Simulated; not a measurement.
# V_Al in Al2O3 (R-3c): charge-transition levels and formation energies

Charge states of V_Al in Al2O3 (R-3c), set against the band edges. Model: a cell of 80 host atoms with 1 Al taken out.

Method: place-levels on PBEsol runs: charge-transition levels and formation energies with image-charge correction and potential alignment at the atomic sites; PAW set soft_1.

The experiments to compare with:

“Multi-petahertz electron interference in Cr:Al2O3 solid-state material” (2018, pmc:5906618) quotes from earlier work for Al2O3, alpha (corundum) (high-purity reference sample): band gap (optical band gap of host from absorption) 8.7 eV [literature value quoted for a high-purity sample; optical absorption edge, temperature …].

## Step 1: The starting structure

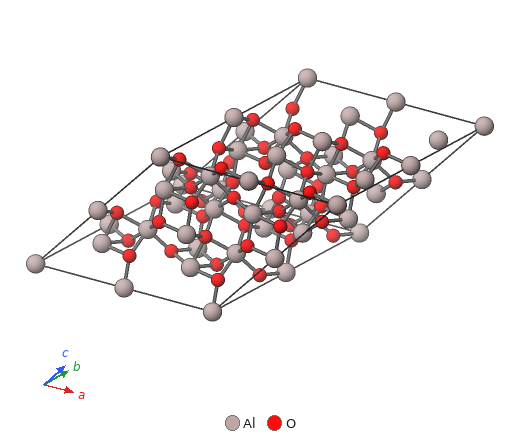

Start, viewed from a free direction; aluminium light grey, oxygen red. Bonds to atoms that aren't drawn are left out. Some periodic images of atoms are drawn too.

The cell holds 79 atoms: 31 Al and 48 O. Its edges and angles: a = 10.278 Å, b = 10.278 Å, c = 10.278 Å, α = 55.3°, β = 55.3°, γ = 55.3°. It derives from Al2O3 (space group R-3c). Nearest the centre at fractional (0.426, 0.426, 0.426): O19 at 1.86 Å, O48 at 1.86 Å, O25 at 1.86 Å, O46 at 1.97 Å, O17 at 1.97 Å, O24 at 1.97 Å, Al1 at 2.66 Å, Al62 at 2.80 Å.

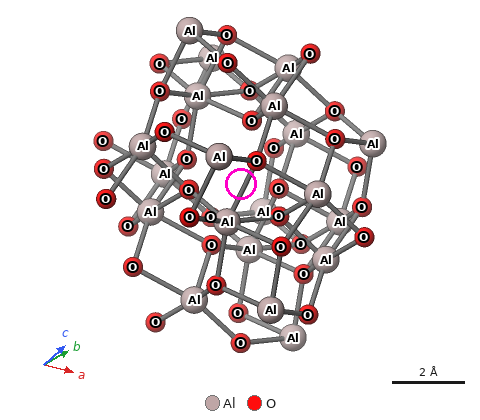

The atoms within 5 Å of the centre. A ring marks the centre wherever it is empty.

Structure file:

```xyz
79
Lattice="4.7733 2.7559 8.6752 -4.7733 2.7559 8.6752 0.0000 -5.5117 8.6752" Properties=species:S:1:pos:R:3 pbc="T T T"
Al    0.0000    0.0000    8.4317
Al    0.0000    0.0000    1.9253
Al    0.0000    0.0000    4.5811
O     0.9268   -1.3779    5.4220
O     1.6567    0.1137    7.5908
O    -1.6567   -0.1137    5.4220
O     0.7299    1.4916    5.4220
O    -0.7299   -1.4916    7.5908
O    -0.9268    1.3779    7.5908
Al    0.0000   -2.7559   12.7694
Al    0.0000   -2.7559   15.4252
Al    0.0000   -2.7559    6.2629
Al    0.0000   -2.7559    8.9188
O     0.9268   -4.1338    9.7597
O     1.6567   -2.6422   11.9285
O    -1.6567   -2.8696    9.7597
O     0.7299   -1.2642    9.7597
O    -0.7299   -4.2475   11.9285
O    -0.9268   -1.3779   11.9285
Al   -2.3867    1.3779   12.7694
Al   -2.3867    1.3779   15.4252
Al   -2.3867    1.3779    6.2629
Al   -2.3867    1.3779    8.9188
O    -1.4598    0.0000    9.7597
O    -0.7299    1.4916   11.9285
O    -4.0434    1.2642    9.7597
O    -1.6567    2.8696    9.7597
O    -3.1166   -0.1137   11.9285
O    -3.3135    2.7559   11.9285
Al   -2.3867   -1.3779   17.1070
Al   -2.3867   -1.3779   19.7628
Al   -2.3867   -1.3779   10.6005
Al   -2.3867   -1.3779   13.2564
O    -1.4598   -2.7559   14.0973
O    -0.7299   -1.2642   16.2661
O    -4.0434   -1.4916   14.0973
O    -1.6567    0.1137   14.0973
O    -3.1166   -2.8696   16.2661
O    -3.3135    0.0000   16.2661
Al    2.3867    1.3779   12.7694
Al    2.3867    1.3779   15.4252
Al    2.3867    1.3779    6.2629
Al    2.3867    1.3779    8.9188
O     3.3135    0.0000    9.7597
O     4.0434    1.4916   11.9285
O     0.7299    1.2642    9.7597
O     3.1166    2.8696    9.7597
O     1.6567   -0.1137   11.9285
O     1.4598    2.7559   11.9285
Al    2.3867   -1.3779   17.1070
Al    2.3867   -1.3779   19.7628
Al    2.3867   -1.3779   10.6005
Al    2.3867   -1.3779   13.2564
O     3.3135   -2.7559   14.0973
O     4.0434   -1.2642   16.2661
O     0.7299   -1.4916   14.0973
O     3.1166    0.1137   14.0973
O     1.6567   -2.8696   16.2661
O     1.4598    0.0000   16.2661
Al    0.0000    2.7559   17.1070
Al    0.0000    2.7559   19.7628
Al    0.0000    2.7559   10.6005
Al    0.0000    2.7559   13.2564
O     0.9268    1.3779   14.0973
O     1.6567    2.8696   16.2661
O    -1.6567    2.6422   14.0973
O     0.7299    4.2475   14.0973
O    -0.7299    1.2642   16.2661
O    -0.9268    4.1338   16.2661
Al    0.0000    0.0000   21.4446
Al    0.0000    0.0000   24.1004
Al    0.0000    0.0000   14.9382
Al    0.0000    0.0000   17.5940
O     0.9268   -1.3779   18.4349
O     1.6567    0.1137   20.6037
O    -1.6567   -0.1137   18.4349
O     0.7299    1.4916   18.4349
O    -0.7299   -1.4916   20.6037
O    -0.9268    1.3779   20.6037
```

Known beforehand: the electronic dielectric constant, (3.29, 3.29, 3.26), and the static one, (9.66, 9.66, 11.75), from a response run on this crystal (DFPT, PBEsol) at that run's own cell.

The cell's shortest repeat is 9.5 Å.

## Step 2: What was run first

A transition level is the Fermi level at which two charge states cost the same, so each charge needs its own total energy, at its own relaxed structure.

Each atom starts 0.05 Å or so off its site in a random direction: a symmetric start keeps its symmetry, and would miss off-centre moves and Jahn–Teller distortions. Forces are taken at one point at (¼, ¼, ¼). The cell holds 3 electrons more than the neutral one, with a uniform background that keeps it neutral on the whole.

The sampling was tested on the host first: at the k-points planned (1x1x1 shifted 0.25 0.25 0.25) its energy lies 0.004 eV an atom from the dense-mesh value, under the bound of 0.02 eV set for this test; that bounds the host's error, not the defect's.

One of the inputs; charge, spin and start change from state to state.

Input file qm3.relax/input.yaml:

```yaml
crystal:
  lattice:
    - [2.38665266, 1.37793456, 4.33762254]
    - [-2.38665266, 1.37793456, 4.33762254]
    - [0.0, -2.75586912, 4.33762254]
  atoms:
    - { symbol: Al, position: [0.6479532, 0.6479532, 0.6479532] }
    - { symbol: Al, position: [0.8520468, 0.8520468, 0.8520468] }
    - { symbol: Al, position: [0.1479532, 0.1479532, 0.1479532] }
    - { symbol: Al, position: [0.3520468, 0.3520468, 0.3520468] }
    - { symbol: O, position: [0.44416831, 0.05583169, 0.75] }
    - { symbol: O, position: [0.94416831, 0.25, 0.55583169] }
    - { symbol: O, position: [0.05583169, 0.75, 0.44416831] }
    - { symbol: O, position: [0.75, 0.44416831, 0.05583169] }
    - { symbol: O, position: [0.25, 0.55583169, 0.94416831] }
    - { symbol: O, position: [0.55583169, 0.94416831, 0.25] }
  supercell: [2, 2, 2]
  defects: [{ vacancy: 1 }]
total_charge: -3
basis:
  ecutwfc: 420
  xc_grid: 2
hamiltonian:
  xc: pbesol
  pseudopotentials: { kind: paw, paw: { folder: soft_1 }, xc_functional: pbe }
kpoints:
  mp_grid: { grid: [1, 1, 1], shift: [0.25, 0.25, 0.25] }
scf:
  occupations: { method: fixed }
  max_iter: 100
output:
  forces: true
  charged_corrections: { epsilon: [3.29, 3.29, 3.26], static_epsilon: [9.66, 9.66, 11.75] }
relax:
  f_tol: 0.02
  max_steps: 80
  random_displacement: { amplitude: 0.05, seed: 9086 }
checkpoint:
  write: "../qm3.relax.run"
  compress: false
  write_wavefunctions: true
  write_every: 100000
```

Run with:

```console
$ dft run input.yaml --threads 4 --pin off --max-ram 7536MiB --backend cpu --events-out ev --progress --plain --runs-dir out
```

The relaxed structure is kept and the sampling changed to a 2×2×2 shifted mesh.

The run of this state that the levels use, under PBEsol:

Input file qm3.point/input.yaml:

```yaml
crystal:
  checkpoint: "../qm3.relax.run"
  host: checkpoint
total_charge: -3
basis:
  ecutwfc: 420
  xc_grid: 2
hamiltonian:
  xc: pbesol
  pseudopotentials: { kind: paw, paw: { folder: soft_1 }, xc_functional: pbe }
kpoints:
  mp_grid: { grid: [2, 2, 2], shift: [0.5, 0.5, 0.5] }
scf:
  occupations: { method: fermi_dirac, width: 0.01 }
  max_iter: 100
output:
  forces: true
  eigenvalues: true
  charged_corrections:
    epsilon: [3.29, 3.29, 3.26]
    static_epsilon: [9.66, 9.66, 11.75]
    defect_position: [0.426023, 0.426023, 0.426023]
  eigenstates: { localisation: true }
  populations: true
  band_densities: [{ bands: [v1, v1] }, { bands: [c1, c1] }]
  write_density: true
  write_potential: true
  volumetric_format: npy
  elf: true
checkpoint:
  read: "../qm3.relax.run"
  write: "../qm3.point.run"
  compress: false
  write_wavefunctions: false
  write_every: 100000
```

Relaxations under PBEsol at one point at (¼, ¼, ¼); times on 4 threads of Intel Xeon Platinum 8259CL at 2.50GHz (Skylake/Cascade Lake), shared host:

| charge | moment (μB) | occupations | outcome | steps | largest displacement against the far atoms (Å) | time |
| --- | --- | --- | --- | --- | --- | --- |
| −3 | 0 | fixed | converged | 5 | 0.21 | 42 s |
| −2 | 1 | fixed | converged | 6 | 0.20 | 2.4 min |
| −1 | 0 | fixed | converged | 7 | 0.16 | 74 s |
| −1 | 2 | fixed | converged | 8 | 0.17 | 2.4 min |
| 0 | 1 | fixed | converged | 9 | 0.20 | 3.7 min |
| 0 | 3 | fixed | converged | 7 | 0.17 | 2.6 min |
| +1 | 0 | fixed | not converged | - | - | 44 s |
| +1 | 0 | fermi-dirac | converged | 6 | 0.18 | 73 s |
| +1 | 2 | fixed | converged | 10 | 0.21 | 4.2 min |

Single points under PBEsol at a 2×2×2 shifted mesh; times on 4 threads of Intel Xeon Platinum 8259CL at 2.50GHz (Skylake/Cascade Lake), shared host:

| charge | moment (μB) | occupations | outcome | time |
| --- | --- | --- | --- | --- |
| −3 | 0 | fermi-dirac | converged | 67 s |
| −2 | 1 | fermi-dirac | converged | 2.6 min |
| −1 | 0 | fermi-dirac | converged | 59 s |
| −1 | 2 | fermi-dirac | converged | 2.7 min |
| 0 | 1 | fermi-dirac | converged | 2.2 min |
| 0 | 3 | fermi-dirac | converged | 3.1 min |
| +1 | 0 | fermi-dirac | converged | 64 s |
| +1 | 2 | fermi-dirac | converged | 3.2 min |

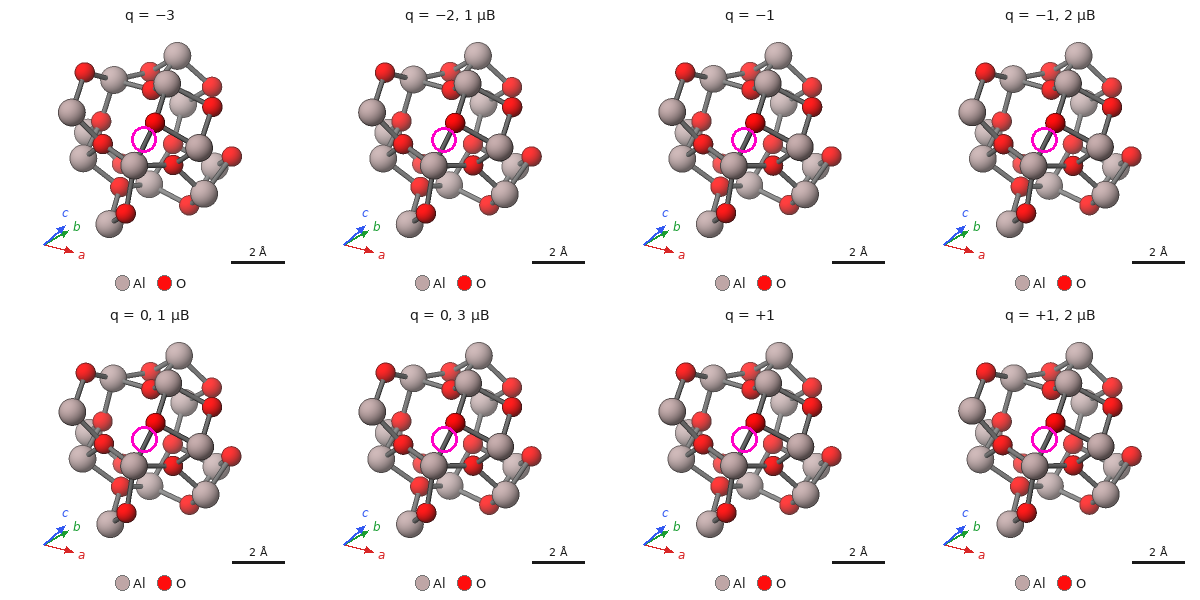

The structures near the centre after relaxation with PBEsol, by charge. A ring marks the centre wherever it is empty.

Distances (Å) from the ideal centre to the nearest atoms after relaxation with PBEsol:

| charge | moment (μB) | 1. | 2. | 3. | 4. | 5. | 6. |
| --- | --- | --- | --- | --- | --- | --- | --- |
| −3 | 0 | O 2.00 | O 2.00 | O 2.01 | O 2.12 | O 2.12 | O 2.12 |
| −2 | 1 | O 2.01 | O 2.01 | O 2.01 | O 2.11 | O 2.11 | O 2.11 |
| −1 | 0 | O 2.02 | O 2.02 | O 2.02 | O 2.12 | O 2.12 | O 2.12 |
| −1 | 2 | O 2.02 | O 2.02 | O 2.03 | O 2.11 | O 2.11 | O 2.12 |
| 0 | 1 | O 2.03 | O 2.03 | O 2.05 | O 2.09 | O 2.10 | O 2.13 |
| 0 | 3 | O 2.02 | O 2.02 | O 2.03 | O 2.12 | O 2.12 | O 2.13 |
| +1 | 0 | O 2.03 | O 2.03 | O 2.04 | O 2.11 | O 2.12 | O 2.12 |
| +1 | 2 | O 2.01 | O 2.01 | O 2.03 | O 2.10 | O 2.14 | O 2.17 |

(Continued in part 2 of 3.)

[Logs are printed without paths, hosts, clocks, repeated set-up lines and the standing remarks that a program may print on its own settings, such as how far it seeks lower states.]

[Hosts, paths, dates, database ids (printed as entryN), source tags and the programs' standing remarks are cut or masked in the printed files.]

[Where a table of states has a column of steps, it counts the stored structures, which are thinned; the runs took as many ionic steps or more.]

[A defect's name tells the site on which it was built; relaxed atoms can leave that site.]

[For some hosts the program warned that the k-mesh of the response run may be too coarse for force constants and the static dielectric constant; such warnings are not shown here.]
